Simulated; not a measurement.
# EuAsPt: parallel and opposed starts

Aim: find out whether EuAsPt carries moments, and which collinear order costs least.

Program: an electronic-structure code. Level of theory: PBE with U = 6 eV on Eu f; plane-wave spin-polarised DFT, collinear, default PAW files, self-consistent single point. Results are calculated unless marked as measured.

**What experiment says.**

For EuPtAs, tetragonal LaPtSi-type (Pb-flux-grown single crystal, field-polarised state, 2 K), “Complex magnetic phase diagram in noncentrosymmetric EuPtAs” (2021, arxiv:2111.03879) gives, by isothermal magnetisation: moment (saturated moment per Eu, field along c above 8.2 T) 7 μB [Field-polarised saturation moment along c, not the zero-field ordered moment of the …].

Most raw output is cut from this account.

**1. The starting structure**

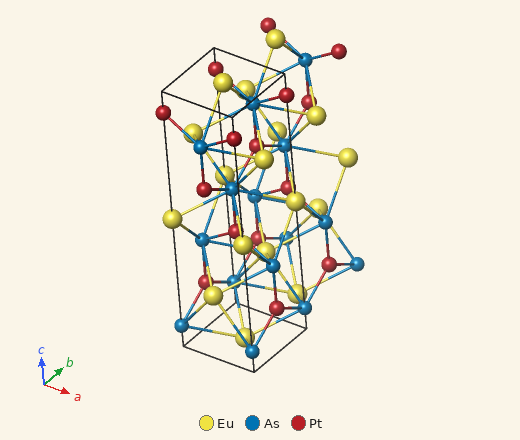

Start, viewed from a free direction; europium yellow, arsenic blue, platinum red. 1×2×1 cells are drawn. This picture shows the conventional cell, with its axes. Some periodic images of atoms are drawn too.

**2. Start 1: ferro ++**

The first start has every moment pointing the same way.

input.yaml reads:

```yaml
crystal:
  lattice:
    - [-2.1158131556, 2.1158131556, 7.4732050028]
    - [2.1158131556, -2.1158131556, 7.4732050028]
    - [2.1158131556, 2.1158131556, -7.4732050028]
  atoms:
    - { symbol: Eu, position: [0.74953758, 0.74953758, 0.0], spin: 7.0 }
    - { symbol: Eu, position: [0.49953758, 0.99953758, 0.5], spin: 7.0 }
    - { symbol: As, position: [0.33150603, 0.33150603, 0.0] }
    - { symbol: As, position: [0.08150603, 0.58150603, 0.5] }
    - { symbol: Pt, position: [0.91603045, 0.41603045, 0.5] }
    - { symbol: Pt, position: [0.16603045, 0.16603045, 0.0] }
magnetization:
  spin_polarized: true
kpoints:
  mp_grid: { grid: [12, 12, 12] }
hamiltonian:
  xc: pbe
  hubbard: { sites: [{ species: Eu, l: f, u_eff: 6.0 }] }
scf:
  occupations: { method: fermi_dirac, width: 0.1 }
  lower_state_search: "off"
checkpoint:
  write: ground.run
  compress: false
  write_wavefunctions: false
  write_every: 100000
```

On the command line:

```bash
> dft run input.yaml --threads 4 --pin off --max-ram 8192MiB --backend cpu --events-out ev --progress --plain --runs-dir out
```

The job ended after 1.9 min (4 threads of Arm Neoverse V2, shared host; peak memory 2.5 GiB).

Site moment by atom:

```csv
atom,site moment (μB)
Eu1,6.89
Eu2,6.89
As3,-0.03
As4,-0.03
Pt5,-0.04
Pt6,-0.04
```

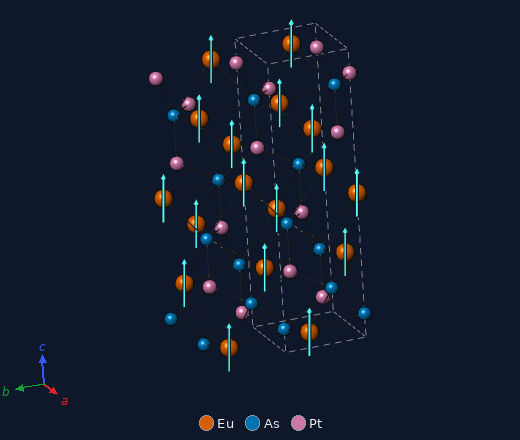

Site moment as arrows, the longest 6.89 μB. Up and down stand for the sign. Arrows give size and sign along the axis of quantisation, drawn up and down the page. 1×2×1 conventional cells are drawn. Some periodic images of atoms are drawn too.

The run ends ferromagnetic, with moments up to 6.89 μB.

**3. Start 2: antiferro q=(0,1/2,0) +−+−**

Wavevectors q are in fractions of the reciprocal vectors of the first cell as typed.

Now an order with opposed moments, at the same cutoff and smearing.

This order needs a doubled cell of 12 atoms.

input.yaml, the sections that differ from step 2:

```yaml
crystal:
  lattice:
    - [-2.1158131556, 2.1158131556, 7.4732050028]
    - [4.2316263112, -4.2316263112, 14.9464100056]
    - [2.1158131556, 2.1158131556, -7.4732050028]
  atoms:
    - { symbol: Eu, position: [0.74953758, 0.37476879, 0.0], spin: 7.0 }
    - { symbol: Eu, position: [0.74953758, 0.87476879, 0.0], spin: -7.0 }
    - { symbol: Eu, position: [0.49953758, 0.49976879, 0.5], spin: 7.0 }
    - { symbol: Eu, position: [0.49953758, 0.99976879, 0.5], spin: -7.0 }
    - { symbol: As, position: [0.33150603, 0.165753015, 0.0] }
    - { symbol: As, position: [0.33150603, 0.665753015, 0.0] }
    - { symbol: As, position: [0.08150603, 0.290753015, 0.5] }
    - { symbol: As, position: [0.08150603, 0.790753015, 0.5] }
    - { symbol: Pt, position: [0.91603045, 0.208015225, 0.5] }
    - { symbol: Pt, position: [0.91603045, 0.708015225, 0.5] }
    - { symbol: Pt, position: [0.16603045, 0.083015225, 0.0] }
    - { symbol: Pt, position: [0.16603045, 0.583015225, 0.0] }
kpoints:
  mp_grid: { grid: [12, 6, 12] }
# magnetization, hamiltonian, scf, checkpoint: as in step 2
```

Run time: 0.52 s. Hardware: 4 threads; peak memory 0.26 GiB.

The input was rejected at the start.

The program's message: “Error: checkpoint.write: ground.run already holds an earlier run's record — point checkpoint.write elsewhere, resume that run or, if it is complete, take its recorded result, or move the directory awa …”

The program's reason: checkpoint.write: ground.run already holds an earlier run's record — point checkpoint.write elsewhere, resume that run or, if it is complete, take its recorded result, or move the directory away.

**4. Run 3 (antiferro q=(0,0,1/2) +−+−)**

The cell is doubled to 12 atoms to hold this order.

input.yaml, the sections that differ from step 3:

```yaml
crystal:
  lattice:
    - [-2.1158131556, 2.1158131556, 7.4732050028]
    - [2.1158131556, -2.1158131556, 7.4732050028]
    - [4.2316263112, 4.2316263112, -14.9464100056]
  atoms:
    - { symbol: Eu, position: [0.74953758, 0.74953758, 0.0], spin: 7.0 }
    - { symbol: Eu, position: [0.74953758, 0.74953758, 0.5], spin: -7.0 }
    - { symbol: Eu, position: [0.49953758, 0.99953758, 0.25], spin: 7.0 }
    - { symbol: Eu, position: [0.49953758, 0.99953758, 0.75], spin: -7.0 }
    - { symbol: As, position: [0.33150603, 0.33150603, 0.0] }
    - { symbol: As, position: [0.33150603, 0.33150603, 0.5] }
    - { symbol: As, position: [0.08150603, 0.58150603, 0.25] }
    - { symbol: As, position: [0.08150603, 0.58150603, 0.75] }
    - { symbol: Pt, position: [0.91603045, 0.41603045, 0.25] }
    - { symbol: Pt, position: [0.91603045, 0.41603045, 0.75] }
    - { symbol: Pt, position: [0.16603045, 0.16603045, 0.0] }
    - { symbol: Pt, position: [0.16603045, 0.16603045, 0.5] }
kpoints:
  mp_grid: { grid: [12, 12, 6] }
# magnetization, hamiltonian, scf, checkpoint: as in step 3
```

The job ended after 9.4 s (4 threads; peak memory 3.4 GiB).

The input was rejected at the start.

The program's message: “Error: memory limit exceeded: the `cold-start seed` phase needs 9.05 GiB against the run's memory maximum of 8.00 GiB; largest carriers: wavefunctions 5.55 GiB, hubbard atomic tables 2.92 GiB, unmodel …”

The program's reason: memory limit exceeded: the `cold-start seed` phase needs 9.05 GiB against the run's memory maximum of 8.00 GiB.

**5. Start 4: antiferro +−**

The density is converged from the given moments; the state reached depends on that start.

input.yaml, the sections that differ from step 4:

```yaml
crystal:
  lattice:
    - [-2.1158131556, 2.1158131556, 7.4732050028]
    - [2.1158131556, -2.1158131556, 7.4732050028]
    - [2.1158131556, 2.1158131556, -7.4732050028]
  atoms:
    - { symbol: Eu, position: [0.74953758, 0.74953758, 0.0], spin: 7.0 }
    - { symbol: Eu, position: [0.49953758, 0.99953758, 0.5], spin: -7.0 }
    - { symbol: As, position: [0.33150603, 0.33150603, 0.0] }
    - { symbol: As, position: [0.08150603, 0.58150603, 0.5] }
    - { symbol: Pt, position: [0.91603045, 0.41603045, 0.5] }
    - { symbol: Pt, position: [0.16603045, 0.16603045, 0.0] }
kpoints:
  mp_grid: { grid: [12, 12, 12] }
# magnetization, hamiltonian, scf, checkpoint: as in step 4
```

Elapsed: 3.2 min, on 4 threads; peak memory 4 GiB.

The run ends antiferromagnetic, with moments up to 6.90 μB.

**6. Run 5 (antiferro q=(0,1/2,0) +−−+)**

The cell is doubled to 12 atoms to hold this order.

input.yaml, the sections that differ from step 5:

```yaml
crystal:
  lattice:
    - [-2.1158131556, 2.1158131556, 7.4732050028]
    - [4.2316263112, -4.2316263112, 14.9464100056]
    - [2.1158131556, 2.1158131556, -7.4732050028]
  atoms:
    - { symbol: Eu, position: [0.74953758, 0.37476879, 0.0], spin: 7.0 }
    - { symbol: Eu, position: [0.74953758, 0.87476879, 0.0], spin: -7.0 }
    - { symbol: Eu, position: [0.49953758, 0.49976879, 0.5], spin: -7.0 }
    - { symbol: Eu, position: [0.49953758, 0.99976879, 0.5], spin: 7.0 }
    - { symbol: As, position: [0.33150603, 0.165753015, 0.0] }
    - { symbol: As, position: [0.33150603, 0.665753015, 0.0] }
    - { symbol: As, position: [0.08150603, 0.290753015, 0.5] }
    - { symbol: As, position: [0.08150603, 0.790753015, 0.5] }
    - { symbol: Pt, position: [0.91603045, 0.208015225, 0.5] }
    - { symbol: Pt, position: [0.91603045, 0.708015225, 0.5] }
    - { symbol: Pt, position: [0.16603045, 0.083015225, 0.0] }
    - { symbol: Pt, position: [0.16603045, 0.583015225, 0.0] }
kpoints:
  mp_grid: { grid: [12, 6, 12] }
# magnetization, hamiltonian, scf, checkpoint: as in step 5
```

Run time: 9.5 s. Hardware: 4 threads; peak memory 3.2 GiB.

The input was rejected at the start.

The program's message: “Error: memory limit exceeded: the `cold-start seed` phase needs 8.43 GiB against the run's memory maximum of 8.00 GiB; largest carriers: wavefunctions 5.17 GiB, hubbard atomic tables 2.72 GiB, unmodel …”

The program's reason: memory limit exceeded: the `cold-start seed` phase needs 8.43 GiB against the run's memory maximum of 8.00 GiB.

**7. Order 6, typed as antiferro q=(1/2,1/2,1/2) +−+−**

This order needs a doubled cell of 12 atoms.

input.yaml, the sections that differ from step 6:

```yaml
crystal:
  lattice:
    - [-4.2316263112, 4.2316263112, 14.9464100056]
    - [0.0, 0.0, 14.9464100056]
    - [0.0, 4.2316263112, 0.0]
  atoms:
    - { symbol: Eu, position: [0.0, 0.74953758, 0.0], spin: 7.0 }
    - { symbol: Eu, position: [0.5, 0.74953758, 0.0], spin: -7.0 }
    - { symbol: Eu, position: [0.5, 0.99953758, 0.5], spin: 7.0 }
    - { symbol: Eu, position: [0.0, 0.99953758, 0.5], spin: -7.0 }
    - { symbol: As, position: [0.0, 0.33150603, 0.0] }
    - { symbol: As, position: [0.5, 0.33150603, 0.0] }
    - { symbol: As, position: [0.5, 0.58150603, 0.5] }
    - { symbol: As, position: [0.0, 0.58150603, 0.5] }
    - { symbol: Pt, position: [0.0, 0.41603045, 0.5] }
    - { symbol: Pt, position: [0.5, 0.41603045, 0.5] }
    - { symbol: Pt, position: [0.0, 0.16603045, 0.0] }
    - { symbol: Pt, position: [0.5, 0.16603045, 0.0] }
kpoints:
  mp_grid: { grid: [6, 12, 12] }
# magnetization, hamiltonian, scf, checkpoint: as in step 6
```

Elapsed: 4.3 min, on 4 threads; peak memory 7 GiB.

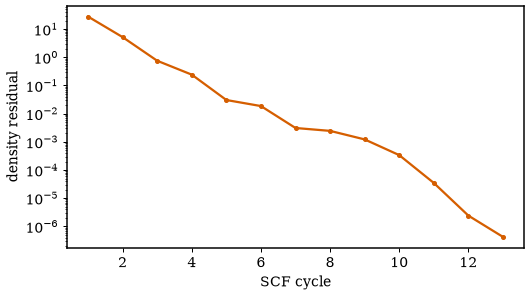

Residual by cycle in this run.

The run was cut off at its time limit.

After 13 cycles the residual stands at 4.2e-7.

**8. Ranking**

Lowest of the starts tried; no proof of the ground state. Ranking, by row:

```csv
typed order,final state,order kept,energy over the lowest (meV an atom),energy (meV a magnetic atom),largest moment (μB),net moment (μB a cell),atoms
antiferro +-,antiferromagnetic,yes,0,0,6.898,0,6
ferro ++,ferromagnetic,yes,0.043,0.129,6.894,13.97,6
```

**9. Outcome**

- lowest state found: antiferromagnetic (typed antiferro +−)
- largest site moment in that state: 6.90 μB
- net moment a cell in that state: 0 μB
- next state: ferromagnetic, 0.129 meV a magnetic atom higher

What this shows: Of the runs that finished, the antiferromagnetic state from the start «antiferro +−» lies lowest, with moments up to 6.90 μB, 0.13 meV a magnetic atom below the next, a ferromagnetic state. The two lowest states lie so close that the mesh, the functional or spin–orbit coupling could swap them. The moments on Eu change by no more than 1 % between the orders, so they keep their size. Not in the ranking, since the run did not finish: «antiferro q=(0,1/2,0) +−+−», «antiferro q=(0,0,1/2) +−+−», «antiferro q=(0,1/2,0) +−−+» and «antiferro q=(1/2,1/2,1/2) +−+−». These are free energies at a smearing of 0.1 eV; extrapolated to zero width the step to the next state is 0.169 meV a magnetic atom.

Caveats: Only free energies at a smearing of 0.1 eV are compared; with states at the Fermi level the differences shift at zero width. Only 2 distinct collinear end states were compared; further patterns, canted and longer-period orders are not in the ranking. Computed site moments are spin alone, and a bulk measurement is set against the net moment of the parallel state; measured ones hold the orbital part as well. The cell is a computed entry of a database, at its computed volume; whether it is the phase that this substance takes at low temperature was not checked, so the results belong to this structure alone. The program's own search for lower states was off in the run that this rests on. The 4f shell is half filled, so it carries no orbital moment to first order.

Comparison with the measured values:

| quantity | measured | PBE with U = 6 eV on Eu f |
| --- | --- | --- |
| moment (net of the parallel state, a Eu) (μB) | 7 | 6.99 (-0.2 %) |

Measured values from arxiv:2111.03879 (2021).

**Verdict.** The moment is off by -0.2 %. No cell relaxation is part of this session.

[Logs and program files are shortened in this print: banners, set-up blocks, solver, clock and traceback lines can be left out without a mark of their own.]

[Logs are printed without paths, hosts, clocks, repeated set-up lines and the standing remarks that a program may print on its own settings, such as how far it seeks lower states.]

[Hosts, paths, dates, database ids (printed as entryN), source tags and the programs' standing remarks are cut or masked in the printed files.]

[Where a cell is said to come from a database of computed structures, the database is the Materials Project.]
